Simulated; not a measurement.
## Geometry relaxation, with input and output: SiNH7F (charge +1) (part 1 of 2)

The run: geometry relaxation of SiNH7F, charge +1. Method and program: RKS PBE-D4/def2-SVP.

Figures and captions count atoms from 1; the log counts them from 0 in places.

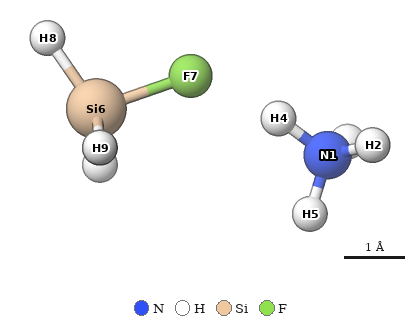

**Figure 1.** The starting structure (ball-and-stick view, seen at a tilt; atoms are numbered from 1 in the order of the input).

**The input**
```yaml
crystal:
  periodic: [false, false, false]
  atoms:
    - {symbol: N, position_ang: [0.019400, -0.014800, -1.913700]}
    - {symbol: H, position_ang: [0.762200, -0.435400, -2.481200]}
    - {symbol: H, position_ang: [-0.295800, 0.860400, -2.345100]}
    - {symbol: H, position_ang: [0.389600, 0.191700, -0.954300]}
    - {symbol: H, position_ang: [-0.767900, -0.666400, -1.829000]}
    - {symbol: Si, position_ang: [-0.078100, -0.019000, 2.070300]}
    - {symbol: F, position_ang: [0.693600, 0.411900, 0.656600]}
    - {symbol: H, position_ang: [0.476300, 0.850400, 3.078000]}
    - {symbol: H, position_ang: [0.239300, -1.434400, 2.097200]}
    - {symbol: H, position_ang: [-1.438700, 0.255600, 1.621200]}
basis:
  gaussian: {orbitals: def2-SVP}
total_charge: 1
hamiltonian: {xc: pbe, dispersion: d4}
relax: {f_tol: 0.03, max_steps: 250}
```

Machine: 4 threads of Arm Neoverse V1, 23 GiB of memory available, shared host.

Launch command:
```bash
dft run in.yaml --threads 4 --pin off --events-out ev --progress --plain --max-ram 9574MiB
```

**The program's output**
```
Functional definition: PBE
  name "PBE"
  cite "Perdew, Burke & Ernzerhof, Phys. Rev. Lett. 77, 3865 (1996) doi:10.1103/PhysRevLett.77.3865"
  parent pbe
  parameter kappa = 0.804
  parameter beta = 0.06672455060314922
  exchange = pbe_x(kappa = kappa, mu = beta*pi^2/3)
  correlation = pbe_c(beta = beta)
922 factors; their error is unknown
mean field evaluation 1: about -12164.8248 eV, gradient 8.9e1 eV
mean field evaluation 2: about -12124.6419 eV, gradient 1.7e2 eV
mean field evaluation 4: about -12178.1296 eV, gradient 1.4e1 eV
mean field evaluation 8: about -12178.3852 eV, gradient 1.9e-1 eV
mean field -12178.38528516 eV, -447.5474044238 hartree, gradient 3.4e-5 eV, S^2 0.000000; 0 other end points of the search recorded, 0 dependent functions left out
the calculation of the forces begins
reference -12178.38532005 eV, -447.5474057057 hartree; 18, 18 occupied and 63, 63 virtual orbitals, 922 factors
relax step   1: F+E_penalty+E_count = -12178.47091162 eV  Δ(F+E_penalty+E_count) = +0.000e0 eV  max|allowed force component| = 1.025e0 eV/Å  Δτ_max = 0.0000 Å  (24 SCF iters, accepted)
these checks for a lower state are left out or cut short: starts, cluster_reference, orbital_swaps, neighbouring_geometries, increment
922 factors; their error is unknown
mean field evaluation 16: about -12178.5945 eV, gradient 4.2e0 eV
mean field -12178.57342559 eV, -447.5543184567 hartree, gradient 2.4e-5 eV, S^2 0.000000; 0 other end points of the search recorded, 0 dependent functions left out
[... from here on the field's lines of each further geometry are left out, up to the last ...]
relax step   2: F+E_penalty+E_count = -12178.65825556 eV  Δ(F+E_penalty+E_count) = -1.873e-1 eV  max|allowed force component| = 3.915e-1 eV/Å  Δτ_max = 0.1502 Å  (26 SCF iters, accepted)
relax step   3: F+E_penalty+E_count = -12178.68001108 eV  Δ(F+E_penalty+E_count) = -2.176e-2 eV  max|allowed force component| = 2.234e-1 eV/Å  Δτ_max = 0.1238 Å  (26 SCF iters, accepted)
relax step   4: F+E_penalty+E_count = -12178.69196288 eV  Δ(F+E_penalty+E_count) = -1.195e-2 eV  max|allowed force component| = 3.853e-1 eV/Å  Δτ_max = 0.1619 Å  (25 SCF iters, accepted)
relax step   5: F+E_penalty+E_count = -12178.70343725 eV  Δ(F+E_penalty+E_count) = -1.147e-2 eV  max|allowed force component| = 4.518e-1 eV/Å  Δτ_max = 0.1992 Å  (25 SCF iters, accepted)
relax step   6: F+E_penalty+E_count = -12178.71554534 eV  Δ(F+E_penalty+E_count) = -1.211e-2 eV  max|allowed force component| = 1.910e-1 eV/Å  Δτ_max = 0.0800 Å  (25 SCF iters, accepted)
relax step   7: F+E_penalty+E_count = -12178.71792573 eV  Δ(F+E_penalty+E_count) = -2.380e-3 eV  max|allowed force component| = 3.834e-2 eV/Å  Δτ_max = 0.0488 Å  (26 SCF iters, accepted)
relax step   8: F+E_penalty+E_count = -12178.71577408 eV  Δ(F+E_penalty+E_count) = +2.152e-3 eV  max|allowed force component| = 2.799e-1 eV/Å  Δτ_max = 0.1955 Å  (26 SCF iters, rejected (line search))
relax step   9: F+E_penalty+E_count = -12178.71701833 eV  Δ(F+E_penalty+E_count) = +9.074e-4 eV  max|allowed force component| = 6.755e-2 eV/Å  Δτ_max = 0.0606 Å  (26 SCF iters, rejected (line search))
relax step  10: F+E_penalty+E_count = -12178.71860074 eV  Δ(F+E_penalty+E_count) = -6.750e-4 eV  max|allowed force component| = 1.044e-2 eV/Å  Δτ_max = 0.0289 Å  (26 SCF iters, accepted)
relax step  11: F+E_penalty+E_count = -12178.71971791 eV  Δ(F+E_penalty+E_count) = -1.117e-3 eV  max|allowed force component| = 4.642e-2 eV/Å  Δτ_max = 0.0976 Å  (26 SCF iters, accepted)
relax step  12: F+E_penalty+E_count = -12178.72001922 eV  Δ(F+E_penalty+E_count) = -3.013e-4 eV  max|allowed force component| = 4.084e-2 eV/Å  Δτ_max = 0.0296 Å  (25 SCF iters, accepted)
relax step  13: F+E_penalty+E_count = -12178.72026905 eV  Δ(F+E_penalty+E_count) = -2.498e-4 eV  max|allowed force component| = 3.179e-2 eV/Å  Δτ_max = 0.0270 Å  (27 SCF iters, accepted)
relax step  14: F+E_penalty+E_count = -12178.72044783 eV  Δ(F+E_penalty+E_count) = -1.788e-4 eV  max|allowed force component| = 2.670e-2 eV/Å  Δτ_max = 0.0395 Å  (25 SCF iters, accepted)
relax step  15: F+E_penalty+E_count = -12178.72058258 eV  Δ(F+E_penalty+E_count) = -1.348e-4 eV  max|allowed force component| = 3.072e-2 eV/Å  Δτ_max = 0.0445 Å  (25 SCF iters, accepted)
relax step  16: F+E_penalty+E_count = -12178.72064757 eV  Δ(F+E_penalty+E_count) = -6.498e-5 eV  max|allowed force component| = 3.063e-2 eV/Å  Δτ_max = 0.0273 Å  (25 SCF iters, accepted)
the calculation of the forces begins
reference -12178.64164540 eV, -447.5568254887 hartree; 18, 18 occupied and 63, 63 virtual orbitals, 922 factors
relax step  17: F+E_penalty+E_count = -12178.72069030 eV  Δ(F+E_penalty+E_count) = -4.273e-5 eV  max|allowed force component| = 2.128e-2 eV/Å  Δτ_max = 0.0135 Å  (26 SCF iters, accepted)
922 factors; their error is unknown
mean field evaluation 128: about -12178.7028 eV, gradient 1.9e-1 eV
```

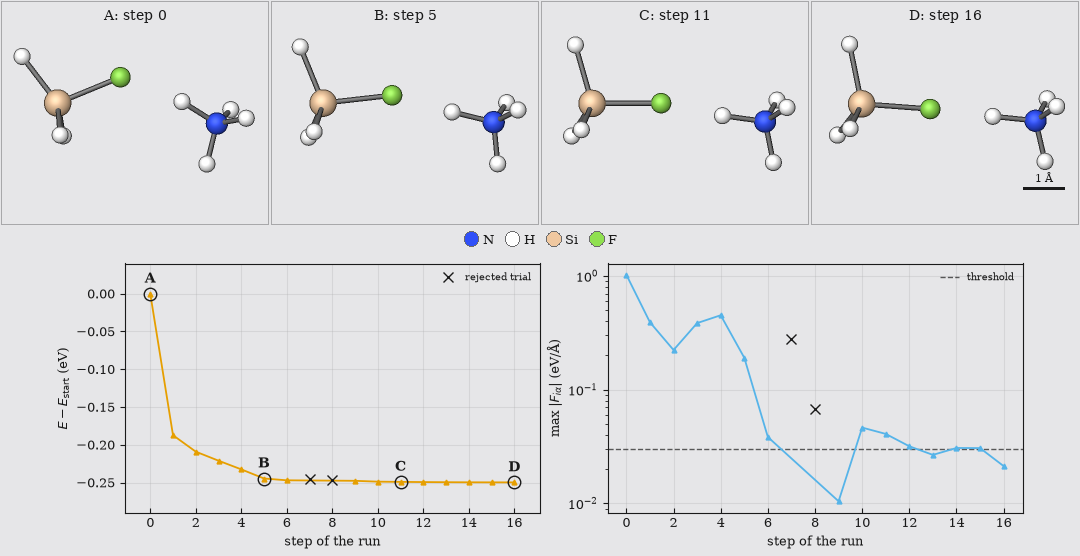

**Figure 2.** Frames of the relaxation (ball-and-stick view, seen at a tilt) above the curves, on which the letters mark them (the first geometry is step 0 here and step 1 in the log).

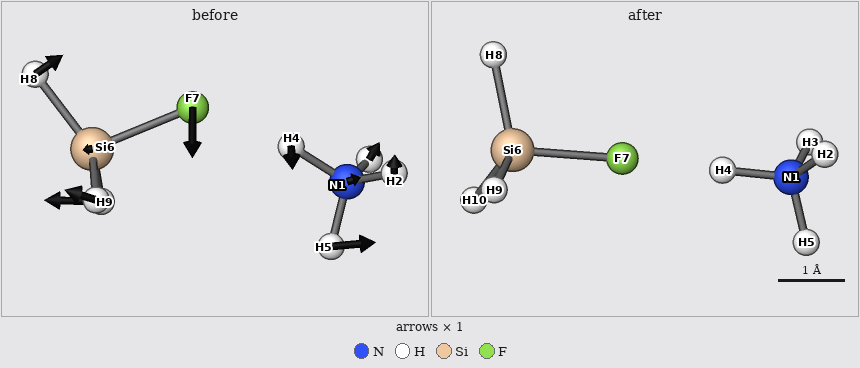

**Figure 3.** Before (left) and after (right) the relaxation, at one scale (ball-and-stick view, seen at a tilt). The black arrows give the displacements, at true length. After 16 geometry steps the energy has fallen by 0.250 eV. The largest force component goes from 1 to 0.021 eV/Å. The line search rejected the trial steps at points 7, 8 (counted from 0) and went back. The largest move after the best rigid fit is that of H10, 0.88 Å. By element the largest moves are H 0.88 Å, F 0.80 Å, N 0.22 Å, Si 0.15 Å. Among the contacts that change: Si6–H8 1.442 → 1.494 Å, Si6–H9 1.451 → 1.493 Å, Si6–H10 1.459 → 1.494 Å, Si6–F7 1.667 → 1.701 Å. Among the angles that change: F7–Si6–H10 97.0° → 105.3°, H8–Si6–H9 119.4° → 113.3°, F7–Si6–H9 99.6° → 105.3°. (Atoms are counted from 1 in the order of the input.)

```
mean field -12178.64160791 eV, -447.5568241109 hartree, gradient 2.0e-5 eV, S^2 0.000000; 1 other end points of the search recorded, 0 dependent functions left out
the calculation of the forces begins
reference -12178.64164540 eV, -447.5568254887 hartree; 18, 18 occupied and 63, 63 virtual orbitals, 922 factors
Total energy: -12178.72072778 eV, -447.5597317127 hartree
Atom 0 at     0.108583     0.044905    -2.113607 Å, force     0.000480    -0.000014    -0.001708 eV/Å
Atom 1 at     1.035027    -0.289981    -2.431952 Å, force    -0.001263     0.000453    -0.000041 eV/Å
Atom 2 at    -0.035367     1.013194    -2.450346 Å, force     0.000211    -0.001125     0.000061 eV/Å
Atom 3 at     0.063320     0.021356    -1.046953 Å, force    -0.000113    -0.000407     0.009706 eV/Å
Atom 4 at    -0.627077    -0.565165    -2.511486 Å, force     0.001141     0.000980     0.001155 eV/Å
Atom 5 at    -0.117377    -0.046973     2.214536 Å, force     0.004039     0.004335    -0.021277 eV/Å
Atom 6 at     0.024988    -0.013266     0.519419 Å, force    -0.003552    -0.000335     0.017037 eV/Å
Atom 7 at     0.783763     1.037564     2.707034 Å, force    -0.004777    -0.004119    -0.002624 eV/Å
Atom 8 at     0.325943    -1.414224     2.619830 Å, force    -0.001325     0.001096    -0.000943 eV/Å
Atom 9 at    -1.561904     0.212590     2.493527 Å, force     0.005159    -0.000863    -0.001366 eV/Å
Dipole moment:     0.070358     0.038541    -1.770953 e Å
```

**Trajectory as extended XYZ (Å, eV, eV/Å), 17 frames, from step=1 to step=17**
```
10
Properties=species:S:1:pos:R:3:forces:R:3 step=1 energy=-12178.47091
N     0.0194   -0.0148   -1.9137    0.0896   0.0538   0.0271
H     0.7622   -0.4354   -2.4812    0.2682  -0.1835  -0.3002
H    -0.2958    0.8604   -2.3451   -0.1493   0.3190  -0.2405
H     0.3896    0.1917   -0.9543    0.1276   0.0924   0.7143
H    -0.7679   -0.6664   -1.8290   -0.3123  -0.2493  -0.0518
Si   -0.0781   -0.0190    2.0703    0.0034   0.0005  -0.7893
F     0.6936    0.4119    0.6566    0.6510   0.3595  -1.0246
H     0.4763    0.8504    3.0780    0.2268   0.4406   0.8812
H     0.2393   -1.4344    2.0972    0.0394  -0.8955   0.5022
H    -1.4387    0.2556    1.6212   -0.9445   0.0625   0.2815
10
Properties=species:S:1:pos:R:3:forces:R:3 step=2 energy=-12178.65826
N     0.0265   -0.0092   -1.9540    0.0095  -0.0009   0.0194
H     0.7907   -0.4235   -2.5118    0.0604  -0.0418  -0.0860
H    -0.2788    0.8764   -2.3890   -0.0353   0.0749  -0.0854
H     0.3647    0.1815   -0.9671    0.0449   0.0353   0.2919
H    -0.7698   -0.6670   -1.9144   -0.0494  -0.0395  -0.0705
Si   -0.0537   -0.0066    2.0429   -0.3428  -0.2179   0.0660
F     0.7111    0.4128    0.6034    0.1437   0.0819  -0.3915
H     0.4872    0.8539    3.1133    0.1354   0.1701   0.1525
H     0.2260   -1.4596    2.2210    0.0361  -0.0734   0.0554
H    -1.5041    0.2413    1.7557   -0.0025   0.0115   0.0483
10
Properties=species:S:1:pos:R:3:forces:R:3 step=3 energy=-12178.68001
N     0.0315   -0.0048   -1.9882   -0.0700  -0.0846   0.0492
H     0.8357   -0.3996   -2.5110   -0.0578   0.0207   0.0376
H    -0.2432    0.8978   -2.4167    0.0110  -0.0300   0.0060
H     0.3004    0.1487   -0.9639    0.0106   0.0139   0.0216
H    -0.7701   -0.6651   -2.0382    0.1476   0.1117  -0.0451
Si   -0.0579   -0.0116    2.0726   -0.2026  -0.0975   0.2234
F     0.6531    0.3759    0.5859    0.0190  -0.0003  -0.2016
H     0.5361    0.8847    3.1080    0.0295   0.0073  -0.0879
H     0.2395   -1.4634    2.2985    0.0009   0.0781  -0.0268
H    -1.5252    0.2373    1.8530    0.1119  -0.0193   0.0235
10
Properties=species:S:1:pos:R:3:forces:R:3 step=4 energy=-12178.69196
N     0.0410    0.0029   -2.0253   -0.1809  -0.2137   0.0410
H     0.8959   -0.3648   -2.4924   -0.1919   0.0473   0.1324
H    -0.1874    0.9296   -2.4354    0.0186  -0.1093   0.0834
H     0.2121    0.1004   -0.9624    0.0109   0.0147  -0.2605
H    -0.7577   -0.6518   -2.1991    0.3853   0.2887   0.0435
Si   -0.0703   -0.0197    2.1164    0.0186   0.0779   0.1325
F     0.5489    0.3061    0.5592   -0.1095  -0.0678   0.0658
H     0.6160    0.9379    3.0531   -0.1026  -0.1408  -0.1949
H     0.2532   -1.4592    2.3907   -0.0074   0.1124  -0.0471
H    -1.5518    0.2186    1.9951    0.1588  -0.0094   0.0038
```

Cost: the run behind this (10 atoms in its input) took 11 s on 4 threads of Arm Neoverse V1. The machine was shared with other jobs. The program was a development build.
